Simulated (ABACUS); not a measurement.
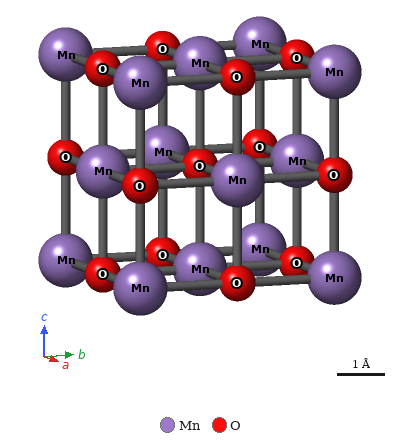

Fig. 1: The input geometry (ball-and-stick view of the cell 4 times as large as that of the calculation, set on its symmetry axes, seen slightly off an axis). Near neighbours in the crystal (not all of them lie inside the picture): Mn has 6 O at 2.22 Å; O has 6 Mn at 2.22 Å.

MnO: band-structure run (part 1 of 2)

The run: band-structure run of MnO (Fm-3m, 2 atoms in the cell). Method and program: Kohn-Sham DFT of a periodic cell, TPSS, SG15 ONCV 1.2 PBE, spin-polarised (ABACUS 3.10.1).

The structure derives from a Materials Project entry. It belongs to a series of runs on one base structure; here: bands on the converged density.

### Input file
```
INPUT_PARAMETERS
suffix              MnO
calculation         nscf
basis_type          pw
pseudo_dir          ./
symmetry            -1
dft_functional      MGGA_X_TPSS+MGGA_C_TPSS
ecutwfc             112.0
pseudo_rcut         10
nspin               2
nbands              23
ks_solver           dav
smearing_method     fd
smearing_sigma      0.00367493
scf_thr             1e-08
scf_nmax            100
mixing_type         broyden
mixing_beta         0.4
mixing_tau          1
init_chg            file
pw_diag_thr         1e-07
out_band            1
kpar                4
```

### File STRU
```
ATOMIC_SPECIES
Mn 54.9380 Mn_ONCV_PBE-1.2.upf
O 15.9990 O_ONCV_PBE-1.2.upf

LATTICE_CONSTANT
1.8897261246

LATTICE_VECTORS
0.0000000000 2.2239077028 2.2239077028
2.2239077028 0.0000000000 2.2239077028
2.2239077028 2.2239077028 0.0000000000

ATOMIC_POSITIONS
Direct

Mn
0.0
1
0.0000000000 0.0000000000 0.0000000000 1 1 1 mag 4

O
0.0
1
0.5000000000 0.5000000000 0.5000000000 1 1 1 mag 0
```

### File KPT
```
K_POINTS
12
Line
0.00000000 0.00000000 0.00000000 10 // G
0.50000000 0.00000000 0.50000000 10 // X
0.50000000 0.25000000 0.75000000 10 // W
0.37500000 0.37500000 0.75000000 10 // K
0.00000000 0.00000000 0.00000000 10 // G
0.50000000 0.50000000 0.50000000 10 // L
0.62500000 0.25000000 0.62500000 10 // U
0.50000000 0.25000000 0.75000000 10 // W
0.50000000 0.50000000 0.50000000 10 // L
0.37500000 0.37500000 0.75000000 1 // K
0.62500000 0.25000000 0.62500000 10 // U
0.50000000 0.00000000 0.50000000 1 // X
```

Command:
```bash
OMP_NUM_THREADS=1 mpirun -np 4 abacus > log
```

### Output
```
ABACUS v3.10.1

               Atomic-orbital Based Ab-initio Computation at UStc

 ------------------------------------------------------------------------------------

 READING GENERAL INFORMATION
                           global_out_dir = OUT.MnO/
                           global_in_card = INPUT
                               pseudo_dir = ./
                              orbital_dir =
                                    DSIZE = 4
                                    GSIZE = 1

 READING UNITCELL INFORMATION
                                    ntype = 2
                  lattice constant (Bohr) = 1.88973
              lattice constant (Angstrom) = 1

 READING ATOM TYPE 1
                               atom label = Mn
                      L=0, number of zeta = 1
                      L=1, number of zeta = 1
                      L=2, number of zeta = 1
             number of atom for this type = 1
               magnetization of element 1 = 4

 READING ATOM TYPE 2
                               atom label = O
                      L=0, number of zeta = 1
                      L=1, number of zeta = 1
                      L=2, number of zeta = 1
             number of atom for this type = 1
               magnetization of element 2 = 0

                        TOTAL ATOM NUMBER = 2
DIRECT COORDINATES
    atom                   x                   y                   z     mag                  vx                  vy                  vz
taud_Mn1            0.0000000000        0.0000000000        0.0000000000  4.0000        0.0000000000        0.0000000000        0.0000000000
taud_O1            0.5000000000        0.5000000000        0.5000000000  0.0000        0.0000000000        0.0000000000        0.0000000000

                          Volume (Bohr^3) = 148.449
                             Volume (A^3) = 21.9978

 Lattice vectors: (Cartesian coordinate: in unit of a_0)
                   +0            +2.22391            +2.22391
             +2.22391                  +0            +2.22391
             +2.22391            +2.22391                  +0
 Reciprocal vectors: (Cartesian coordinate: in unit of 2 pi/a_0)
            -0.224829           +0.224829           +0.224829
            +0.224829           -0.224829           +0.224829
            +0.224829           +0.224829           -0.224829
 The esolver type has been set to : ksdft_pw

                PAO radial cut off (Bohr) = 10

 Read in pseudopotential file is Mn_ONCV_PBE-1.2.upf
                     pseudopotential type = NC
          exchange-correlation functional = PBE
                 nonlocal core correction = 0
                        valence electrons = 15
                                     lmax = 2
                           number of zeta = 0
                     number of projectors = 6
                           L of projector = 0
                           L of projector = 0
                           L of projector = 1
                           L of projector = 1
                           L of projector = 2
                           L of projector = 2
 XC functional updated to : MGGA_X_TPSS+MGGA_C_TPSS
          exchange-correlation functional = MGGA_X_TPSS+MGGA_C_TPSS
                PAO radial cut off (Bohr) = 10

 Read in pseudopotential file is O_ONCV_PBE-1.2.upf
                     pseudopotential type = NC
          exchange-correlation functional = PBE
                 nonlocal core correction = 0
                        valence electrons = 6
                                     lmax = 1
                           number of zeta = 0
                     number of projectors = 4
                           L of projector = 0
                           L of projector = 0
                           L of projector = 1
                           L of projector = 1
 XC functional updated to : MGGA_X_TPSS+MGGA_C_TPSS
          exchange-correlation functional = MGGA_X_TPSS+MGGA_C_TPSS
     initial pseudo atomic orbital number = 0
 The readin total magnetization is 4

 SETUP THE ELECTRONS NUMBER
            electron number of element Mn = 15
      total electron number of element Mn = 15
             electron number of element O = 6
       total electron number of element O = 6
            AUTOSET number of electrons:  = 21
                           occupied bands = 11
                                   NBANDS = 23
                                   NLOCAL = 18

%%%%%%%%%%%%%%%%%%%%%%%%%%%%%%%%%%%%%%%%%%%%%%%%%%%%%%%%%%%%%%%%%%%%%%%%%%%%%%%%%%%%%%%%%%%%%%%%%%%%%%%%%%
 Warning: the number of valence electrons in pseudopotential > 7 for Mn: [Ar] 3d5 4s2
 Pseudopotentials with additional electrons can yield (more) accurate outcomes, but may be less efficient.
 If you're confident that your chosen pseudopotential is appropriate, you can safely ignore this warning.
%%%%%%%%%%%%%%%%%%%%%%%%%%%%%%%%%%%%%%%%%%%%%%%%%%%%%%%%%%%%%%%%%%%%%%%%%%%%%%%%%%%%%%%%%%%%%%%%%%%%%%%%%%

 SETUP THE PLANE WAVE BASIS
 energy cutoff for charge/potential (unit:Ry) = 448
            fft grid for charge/potential = [ 45, 45, 45 ]
                        fft grid division = [ 1, 1, 1 ]
        big fft grid for charge/potential = [ 45, 45, 45 ]
                                     nbxx = 91125
                                     nrxx = 91125

 SETUP PLANE WAVES FOR CHARGE/POTENTIAL
                    number of plane waves = 23589
                         number of sticks = 1075

 PARALLEL PW FOR CHARGE/POTENTIAL
     PROC   COLUMNS(POT)             PW
        1           1075          23589
 --------------- sum -------------------
        1           1075          23589
                            number of |g| = 269
                                  max |g| = 40.4386
                                  min |g| = 0

----------- Double Check Mixing Parameters Begin ------------
mixing_type: broyden
mixing_beta: 0.4
mixing_gg0: 1
mixing_gg0_min: 0.1
mixing_beta_mag: 1.6
mixing_gg0_mag: 0
mixing_ndim: 8
----------- Double Check Mixing Parameters End ------------

 SETUP K-POINTS
                                    nspin = 2
                                   nkstot = 102
K-POINTS DIRECT COORDINATES
 KPOINTS    DIRECT_X    DIRECT_Y    DIRECT_Z  WEIGHT
       1  0.00000000  0.00000000  0.00000000  1.0000
       2  0.05000000  0.00000000  0.05000000  1.0000
       3  0.10000000  0.00000000  0.10000000  1.0000
       4  0.15000000  0.00000000  0.15000000  1.0000
       5  0.20000000  0.00000000  0.20000000  1.0000
       6  0.25000000  0.00000000  0.25000000  1.0000
       7  0.30000000  0.00000000  0.30000000  1.0000
       8  0.35000000  0.00000000  0.35000000  1.0000
       9  0.40000000  0.00000000  0.40000000  1.0000
      10  0.45000000  0.00000000  0.45000000  1.0000
      11  0.50000000  0.00000000  0.50000000  1.0000
      12  0.50000000  0.02500000  0.52500000  1.0000
      13  0.50000000  0.05000000  0.55000000  1.0000
      14  0.50000000  0.07500000  0.57500000  1.0000
      15  0.50000000  0.10000000  0.60000000  1.0000
      16  0.50000000  0.12500000  0.62500000  1.0000
      17  0.50000000  0.15000000  0.65000000  1.0000
      18  0.50000000  0.17500000  0.67500000  1.0000
      19  0.50000000  0.20000000  0.70000000  1.0000
      20  0.50000000  0.22500000  0.72500000  1.0000
      21  0.50000000  0.25000000  0.75000000  1.0000
      22  0.48750000  0.26250000  0.75000000  1.0000
      23  0.47500000  0.27500000  0.75000000  1.0000
      24  0.46250000  0.28750000  0.75000000  1.0000
      25  0.45000000  0.30000000  0.75000000  1.0000
      26  0.43750000  0.31250000  0.75000000  1.0000
      27  0.42500000  0.32500000  0.75000000  1.0000
      28  0.41250000  0.33750000  0.75000000  1.0000
      29  0.40000000  0.35000000  0.75000000  1.0000
      30  0.38750000  0.36250000  0.75000000  1.0000
[... 72 further k points ...]

           k-point number in this process = 26
       minimum distributed K point number = 25
                             nks(nspin=2) = 52
                          nkstot(nspin=2) = 204

[... K-POINTS CARTESIAN COORDINATES: 52 rows ...]

[... K-POINTS DIRECT COORDINATES: 52 rows ...]

 SETUP PLANE WAVES FOR WAVE FUNCTIONS
     energy cutoff for wavefunc (unit:Ry) = 112
              fft grid for wave functions = [ 45, 45, 45 ]
                    number of plane waves = 3719
                         number of sticks = 313

 PARALLEL PW FOR WAVE FUNCTIONS
     PROC   COLUMNS(POT)             PW
        1            313           3719
 --------------- sum -------------------
        1            313           3719

 SETUP NONLOCAL PSEUDOPOTENTIALS IN PLANE WAVE BASIS
 Mn non-local projectors:
 projector 1 L=0
 projector 2 L=0
 projector 3 L=1
 projector 4 L=1
 projector 5 L=2
 projector 6 L=2
 O non-local projectors:
 projector 1 L=0
 projector 2 L=0
 projector 3 L=1
 projector 4 L=1
      TOTAL NUMBER OF NONLOCAL PROJECTORS = 26

 Init Non-Local PseudoPotential table :
 Init Non-Local-Pseudopotential done.

                                     npwx = 2998

 -------------------------------------------
 NONSELF-CONSISTENT
 -------------------------------------------
                                 init_chg = file
 try to read charge from file
 Read in the charge density: OUT.MnO//MnO-CHARGE-DENSITY.restart
 try to read kinetic energy density from file
 Read in the kinetic energy density: OUT.MnO//MnO-TAU-DENSITY.restart
```

The ABACUS run behind this: 2 atoms in its input, one SCF iteration.
